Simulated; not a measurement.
**Molecular dynamics of C5H8O (part 1 of 3)**

- system: C5H8O
- method: RKS r2SCAN-d3bjatm/def2-SVP

The geometry comes from this level: PBE0-D4/def2-TZVP. Figures and captions count atoms from 1; the log counts them from 0 in places.

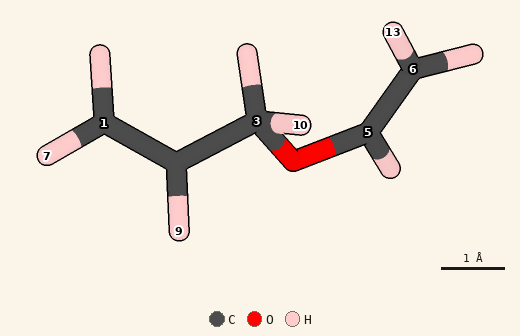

Fig. 1: The input geometry (stick view, seen at a tilt; atoms are numbered from 1 in the order of the input). Bond lengths as drawn: C–C 1.32 to 1.49 Å, C–H 1.08 to 1.10 Å and C–O 1.34 to 1.42 Å.

### Input
```yaml
crystal:
  periodic: [false, false, false]
  atoms:
    - {symbol: C, position_ang: [-2.139392, -1.687219, 0.122456]}
    - {symbol: C, position_ang: [-0.824119, -1.538901, 0.138131]}
    - {symbol: C, position_ang: [-0.140587, -0.224851, 0.268258]}
    - {symbol: O, position_ang: [0.825456, -0.115858, -0.761317]}
    - {symbol: C, position_ang: [1.566948, 1.005204, -0.769840]}
    - {symbol: C, position_ang: [1.503354, 2.038964, 0.064432]}
    - {symbol: H, position_ang: [-2.599136, -2.666546, 0.063330]}
    - {symbol: H, position_ang: [-2.806169, -0.831985, 0.172835]}
    - {symbol: H, position_ang: [-0.171215, -2.405799, 0.076470]}
    - {symbol: H, position_ang: [0.367201, -0.149988, 1.240783]}
    - {symbol: H, position_ang: [-0.859893, 0.600345, 0.200257]}
    - {symbol: H, position_ang: [2.275352, 0.977725, -1.591083]}
    - {symbol: H, position_ang: [0.808608, 2.101691, 0.890455]}
    - {symbol: H, position_ang: [2.180592, 2.867821, -0.086268]}
basis:
  gaussian: {orbitals: def2-SVP}
hamiltonian: {xc: {name: r2SCAN}, dispersion: d3bjatm}
md: {timestep: 0.5 fs, n_steps: 30, ensemble: nve, temperature: 700, initial_velocities: maxwell_boltzmann, seed: 151}
```

Launched with:
```bash
dft run in.yaml --threads 4 --pin off --events-out ev --progress --plain --max-ram 10444MiB
```

### Log
```
Functional definition: r2SCAN
  name "r2SCAN"
  cite "Furness, Kaplan, Ning, Perdew & Sun, J. Phys. Chem. Lett. 11, 8208 (2020) doi:10.1021/acs.jpclett.0c02405"
  cite "Furness, Kaplan, Ning, Perdew & Sun, J. Phys. Chem. Lett. 11, 9248 (2020) doi:10.1021/acs.jpclett.0c03077"
  parent r2scan
  parameter k0 = 0.174
  parameter k1 = 0.065
  parameter a1 = 4.9479
  exchange = r2scan_x(k0 = k0, k1 = k1, a1 = a1)
  correlation = r2scan_c
1397 factors; their error is unknown
mean field evaluation 1: about -7341.8337 eV, gradient 5.9e1 eV
mean field evaluation 2: about -7339.3275 eV, gradient 6.6e1 eV
mean field evaluation 4: about -7350.9149 eV, gradient 5.4e0 eV
mean field evaluation 8: about -7350.9873 eV, gradient 2.0e-1 eV
mean field evaluation 16: about -7350.9158 eV, gradient 5.5e-4 eV
mean field -7350.91575379 eV, -270.1411713222 hartree, gradient 1.7e-5 eV, S^2 0.000000; 0 other end points of the search recorded, 0 dependent functions left out
the calculation of the forces begins
reference -7350.91576442 eV, -270.1411717129 hartree; 23, 23 occupied and 101, 101 virtual orbitals, 1397 factors
md step     0: t =     0.00 fs  T =   700.0 K  F+E_penalty+E_count = -7350.99493249 eV  E_kin = 1.085784 eV  conserved = -7349.90914850 eV  (31 SCF iters)
these checks for a lower state are left out or cut short: starts, cluster_reference, orbital_swaps, neighbouring_geometries, increment
1397 factors; their error is unknown
mean field -7350.86096228 eV, -270.1391577712 hartree, gradient 2.6e-5 eV, S^2 0.000000; 0 other end points of the search recorded, 0 dependent functions left out
the calculation of the forces begins
reference -7350.86097289 eV, -270.1391581611 hartree; 23, 23 occupied and 101, 101 virtual orbitals, 1397 factors
md step     1: t =     0.50 fs  T =   665.2 K  F+E_penalty+E_count = -7350.94017922 eV  E_kin = 1.031840 eV  conserved = -7349.90833971 eV  (33 SCF iters)
[... from here on the SCF iterations and repeated set-up lines of each step are left out, up to the last step ...]
md step     2: t =     1.00 fs  T =   602.7 K  F+E_penalty+E_count = -7350.84133550 eV  E_kin = 0.934914 eV  conserved = -7349.90642142 eV  (32 SCF iters)
md step     3: t =     1.50 fs  T =   531.8 K  F+E_penalty+E_count = -7350.72903463 eV  E_kin = 0.824910 eV  conserved = -7349.90412482 eV  (32 SCF iters)
md step     4: t =     2.00 fs  T =   474.7 K  F+E_penalty+E_count = -7350.63896694 eV  E_kin = 0.736371 eV  conserved = -7349.90259583 eV  (33 SCF iters)
md step     5: t =     2.50 fs  T =   446.2 K  F+E_penalty+E_count = -7350.59472269 eV  E_kin = 0.692078 eV  conserved = -7349.90264492 eV  (30 SCF iters)
md step     6: t =     3.00 fs  T =   446.0 K  F+E_penalty+E_count = -7350.59585315 eV  E_kin = 0.691737 eV  conserved = -7349.90411611 eV  (33 SCF iters)
md step     7: t =     3.50 fs  T =   460.3 K  F+E_penalty+E_count = -7350.62005599 eV  E_kin = 0.714013 eV  conserved = -7349.90604283 eV  (32 SCF iters)
md step     8: t =     4.00 fs  T =   470.6 K  F+E_penalty+E_count = -7350.63733388 eV  E_kin = 0.729922 eV  conserved = -7349.90741144 eV  (32 SCF iters)
md step     9: t =     4.50 fs  T =   462.6 K  F+E_penalty+E_count = -7350.62532219 eV  E_kin = 0.717567 eV  conserved = -7349.90775535 eV  (33 SCF iters)
md step    10: t =     5.00 fs  T =   431.8 K  F+E_penalty+E_count = -7350.57696146 eV  E_kin = 0.669777 eV  conserved = -7349.90718443 eV  (33 SCF iters)
md step    11: t =     5.50 fs  T =   382.6 K  F+E_penalty+E_count = -7350.49950931 eV  E_kin = 0.593416 eV  conserved = -7349.90609363 eV  (33 SCF iters)
md step    12: t =     6.00 fs  T =   324.9 K  F+E_penalty+E_count = -7350.40888142 eV  E_kin = 0.503998 eV  conserved = -7349.90488378 eV  (33 SCF iters)
md step    13: t =     6.50 fs  T =   270.5 K  F+E_penalty+E_count = -7350.32348502 eV  E_kin = 0.419649 eV  conserved = -7349.90383619 eV  (33 SCF iters)
md step    14: t =     7.00 fs  T =   229.8 K  F+E_penalty+E_count = -7350.25962427 eV  E_kin = 0.356512 eV  conserved = -7349.90311260 eV  (33 SCF iters)
md step    15: t =     7.50 fs  T =   210.1 K  F+E_penalty+E_count = -7350.22869943 eV  E_kin = 0.325902 eV  conserved = -7349.90279729 eV  (32 SCF iters)
md step    16: t =     8.00 fs  T =   214.5 K  F+E_penalty+E_count = -7350.23567682 eV  E_kin = 0.332747 eV  conserved = -7349.90293019 eV  (32 SCF iters)
md step    17: t =     8.50 fs  T =   241.7 K  F+E_penalty+E_count = -7350.27837887 eV  E_kin = 0.374867 eV  conserved = -7349.90351175 eV  (32 SCF iters)
md step    18: t =     9.00 fs  T =   285.6 K  F+E_penalty+E_count = -7350.34754047 eV  E_kin = 0.443061 eV  conserved = -7349.90447981 eV  (33 SCF iters)
md step    19: t =     9.50 fs  T =   336.7 K  F+E_penalty+E_count = -7350.42794416 eV  E_kin = 0.522265 eV  conserved = -7349.90567953 eV  (32 SCF iters)
md step    20: t =    10.00 fs  T =   383.1 K  F+E_penalty+E_count = -7350.50105058 eV  E_kin = 0.594206 eV  conserved = -7349.90684470 eV  (33 SCF iters)
md step    21: t =    10.50 fs  T =   413.7 K  F+E_penalty+E_count = -7350.54931079 eV  E_kin = 0.641687 eV  conserved = -7349.90762406 eV  (33 SCF iters)
md step    22: t =    11.00 fs  T =   421.6 K  F+E_penalty+E_count = -7350.56164487 eV  E_kin = 0.653965 eV  conserved = -7349.90768021 eV  (32 SCF iters)
md step    23: t =    11.50 fs  T =   407.2 K  F+E_penalty+E_count = -7350.53845457 eV  E_kin = 0.631587 eV  conserved = -7349.90686768 eV  (32 SCF iters)
md step    24: t =    12.00 fs  T =   379.1 K  F+E_penalty+E_count = -7350.49345233 eV  E_kin = 0.588036 eV  conserved = -7349.90541658 eV  (33 SCF iters)
md step    25: t =    12.50 fs  T =   351.9 K  F+E_penalty+E_count = -7350.44976698 eV  E_kin = 0.545832 eV  conserved = -7349.90393512 eV  (33 SCF iters)
md step    26: t =    13.00 fs  T =   340.0 K  F+E_penalty+E_count = -7350.43049748 eV  E_kin = 0.527356 eV  conserved = -7349.90314174 eV  (34 SCF iters)
md step    27: t =    13.50 fs  T =   351.0 K  F+E_penalty+E_count = -7350.44786010 eV  E_kin = 0.544417 eV  conserved = -7349.90344308 eV  (34 SCF iters)
md step    28: t =    14.00 fs  T =   382.0 K  F+E_penalty+E_count = -7350.49713299 eV  E_kin = 0.592464 eV  conserved = -7349.90466924 eV  (34 SCF iters)
md step    29: t =    14.50 fs  T =   421.0 K  F+E_penalty+E_count = -7350.55922069 eV  E_kin = 0.653033 eV  conserved = -7349.90618773 eV  (34 SCF iters)
these checks for a lower state are left out or cut short: starts, cluster_reference, orbital_swaps, neighbouring_geometries, increment
1397 factors; their error is unknown
mean field -7350.53191907 eV, -270.1270656562 hartree, gradient 8.9e-6 eV, S^2 0.000000; 0 other end points of the search recorded, 0 dependent functions left out
the calculation of the forces begins
reference -7350.53192989 eV, -270.1270660539 hartree; 23, 23 occupied and 101, 101 virtual orbitals, 1397 factors
1397 factors; their error is unknown
mean field evaluation 256: about -7339.2030 eV, gradient 6.4e1 eV
mean field -7350.53191907 eV, -270.1270656562 hartree, gradient 2.0e-5 eV, S^2 0.000000; 1 other end points of the search recorded, 0 dependent functions left out
the calculation of the forces begins
reference -7350.53192989 eV, -270.1270660539 hartree; 23, 23 occupied and 101, 101 virtual orbitals, 1397 factors
md step    30: t =    15.00 fs  T =   453.1 K  F+E_penalty+E_count = -7350.61018329 eV  E_kin = 0.702882 eV  conserved = -7349.90730133 eV  (32 SCF iters)
```

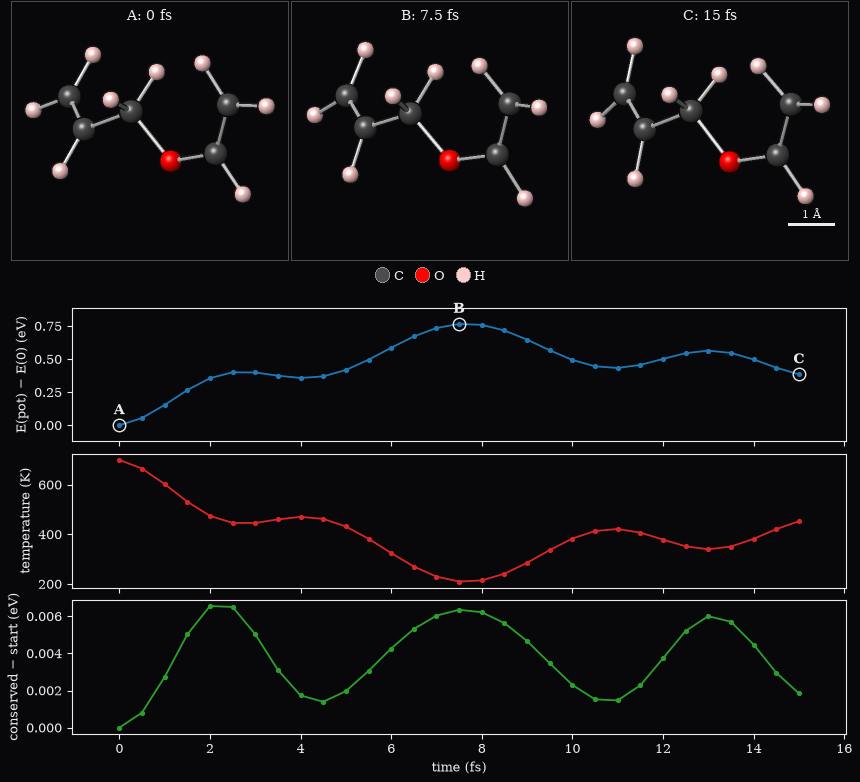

Fig. 2: Frames of the molecular dynamics (ball-and-stick, seen at a tilt) above the curves, on which the letters mark them. The trajectory kept here has 31 frames over 15 fs. The temperature starts at 700 K, ranges from 210 to 700 K and averages 350 K over the second half. The potential energy ends 0.385 eV above its first value. The conserved quantity stays within 0.0066 eV. After an unweighted best fit of the last frame on the first, the root-mean-square displacement is 0.18 Å, and H8 has moved furthest (0.38 Å).

```
Total energy: -7350.61019411 eV, -270.1299422110 hartree
Atom 0 at    -2.222873    -1.743946     0.181186 Å, force     2.062800    -0.226955    -0.263290 eV/Å
Atom 1 at    -0.882019    -1.542770     0.083037 Å, force     0.024356     0.904744    -0.763583 eV/Å
Atom 2 at    -0.133845    -0.208973     0.286518 Å, force     0.039594    -1.566765    -0.757698 eV/Å
Atom 3 at     0.904037    -0.120689    -0.702888 Å, force    -0.415488    -0.553846    -0.124527 eV/Å
Atom 4 at     1.605371     1.019173    -0.809068 Å, force     0.146633     0.930253     0.882722 eV/Å
Atom 5 at     1.494105     2.092538     0.019844 Å, force     0.377950    -0.685261     0.577110 eV/Å
Atom 6 at    -2.507895    -2.739011    -0.158298 Å, force    -0.709811    -0.066247     0.251006 eV/Å
Atom 7 at    -2.944235    -1.006955     0.537794 Å, force    -0.055730     0.004685    -0.027175 eV/Å
Atom 8 at    -0.228653    -2.333522    -0.375721 Å, force    -0.504130     0.460050     0.545500 eV/Å
Atom 9 at     0.251802    -0.107452     1.295079 Å, force     0.642396    -0.122102     0.672807 eV/Å
Atom 10 at    -0.774791     0.629050     0.147528 Å, force    -1.152767     1.039457    -0.186851 eV/Å
Atom 11 at     2.319563     0.988486    -1.645796 Å, force    -0.119395    -0.167843     0.141042 eV/Å
Atom 12 at     0.799408     1.998845     0.883251 Å, force     0.413582     0.358240    -0.448120 eV/Å
Atom 13 at     2.289583     2.868530     0.093387 Å, force    -0.749990    -0.308410    -0.498945 eV/Å
Dipole moment:    -0.108791    -0.049272     0.124936 e Å
```

### Trajectory as extended XYZ (Å, eV, eV/Å), 31 frames, from step=0 to step=30
```
14
Properties=species:S:1:pos:R:3:forces:R:3 step=0 time_fs=0.0 energy=-7350.99493 temperature=700.0
C    -2.1394   -1.6872    0.1225   -0.4071  -0.0796  -0.0057
C    -0.8241   -1.5389    0.1381    0.3938   0.2137   0.0290
C    -0.1406   -0.2249    0.2683    0.0196  -0.1918  -0.1621
O     0.8255   -0.1159   -0.7613    0.0507  -0.1323  -0.1333
C     1.5669    1.0052   -0.7698   -0.0489  -0.3992  -0.2356
C     1.5034    2.0390    0.0644   -0.0260   0.3177   0.2643
H    -2.5991   -2.6665    0.0633   -0.1644  -0.3377  -0.0222
H    -2.8062   -0.8320    0.1728   -0.2317   0.2910   0.0202
H    -0.1712   -2.4058    0.0765    0.2487  -0.2842  -0.0228
H     0.3672   -0.1500    1.2408    0.1425   0.0441   0.3091
H    -0.8599    0.6003    0.2003   -0.2158   0.2646   0.0150
H     2.2754    0.9777   -1.5911    0.2461  -0.0315  -0.3025
H     0.8086    2.1017    0.8905   -0.2389   0.0348   0.2911
H     2.1806    2.8678   -0.0863    0.2313   0.2905  -0.0444
14
Properties=species:S:1:pos:R:3:forces:R:3 step=1 time_fs=0.5 energy=-7350.94018 temperature=665.2
C    -2.1409   -1.6913    0.1248   -0.0648   0.5349   0.0145
C    -0.8273   -1.5335    0.1385    0.5282  -0.1977  -0.0689
C    -0.1387   -0.2272    0.2675    0.2182  -0.5604  -0.3501
O     0.8269   -0.1157   -0.7570    0.1596  -0.1054  -0.3093
C     1.5711    1.0080   -0.7719   -0.5689  -0.5995   0.1630
C     1.5014    2.0402    0.0611   -0.1216   0.3917   0.5591
H    -2.5977   -2.6492    0.0530   -0.4200  -1.0748  -0.0700
H    -2.8111   -0.8471    0.1774   -0.3588   0.5226   0.0678
H    -0.1798   -2.4067    0.0503    0.2149  -0.1778   0.0279
H     0.3631   -0.1416    1.2286    0.3020   0.0309   0.6962
H    -0.8560    0.5709    0.1942   -0.6745   0.8988  -0.0275
H     2.2606    0.9718   -1.5900    0.6377  -0.0053  -0.6858
H     0.8059    2.0965    0.8976   -0.0529   0.0183   0.0475
H     2.1934    2.8599   -0.0716    0.2009   0.3238  -0.0644
14
Properties=species:S:1:pos:R:3:forces:R:3 step=2 time_fs=1.0 energy=-7350.84134 temperature=602.7
C    -2.1424   -1.6953    0.1271    0.2480   1.1435   0.0519
C    -0.8304   -1.5282    0.1388    0.6676  -0.6455  -0.1767
C    -0.1368   -0.2296    0.2667    0.4351  -0.8972  -0.4948
O     0.8284   -0.1155   -0.7527    0.2632  -0.0826  -0.4823
C     1.5752    1.0107   -0.7740   -1.0388  -0.7789   0.5295
C     1.4995    2.0416    0.0578   -0.1750   0.4927   0.8353
H    -2.5973   -2.6343    0.0426   -0.6615  -1.7656  -0.1337
H    -2.8168   -0.8610    0.1821   -0.4587   0.7128   0.1156
H    -0.1878   -2.4081    0.0243    0.1607  -0.0426   0.0865
H     0.3597   -0.1331    1.2181    0.4385   0.0241   1.0442
H    -0.8537    0.5436    0.1880   -1.1243   1.5010  -0.0758
H     2.2474    0.9658   -1.5905    0.9828   0.0153  -1.0302
H     0.8031    2.0913    0.9049    0.1252   0.0052  -0.1903
H     2.2066    2.8527   -0.0572    0.1371   0.3177  -0.0791
14
Properties=species:S:1:pos:R:3:forces:R:3 step=3 time_fs=1.5 energy=-7350.72904 temperature=531.8
C    -2.1438   -1.6991    0.1295    0.4610   1.6486   0.0960
C    -0.8334   -1.5230    0.1391    0.8043  -1.1085  -0.2941
C    -0.1348   -0.2323    0.2658    0.6147  -1.1166  -0.5685
O     0.8300   -0.1153   -0.7485    0.3593  -0.0651  -0.6486
C     1.5791    1.0132   -0.7760   -1.4078  -0.9382   0.8036
C     1.4975    2.0430    0.0548   -0.1750   0.6126   1.0764
H    -2.5985   -2.6237    0.0318   -0.8370  -2.2969  -0.2005
H    -2.8237   -0.8732    0.1871   -0.5173   0.8430   0.1613
H    -0.1955   -2.4095   -0.0016    0.0968   0.1060   0.1520
H     0.3573   -0.1246    1.2101    0.5310   0.0196   1.3117
H    -0.8541    0.5200    0.1817   -1.4862   1.9871  -0.1189
H     2.2365    0.9599   -1.5935    1.2339   0.0343  -1.2760
H     0.8006    2.0862    0.9118    0.2798  -0.0032  -0.4026
H     2.2202    2.8463   -0.0429    0.0425   0.2773  -0.0917
```

Run time: a run of the calculation behind this (14 atoms in its input) needed 38 s (wall time) on 4 threads of Intel Xeon Platinum 8581C. The host was shared, and the program was a development build.
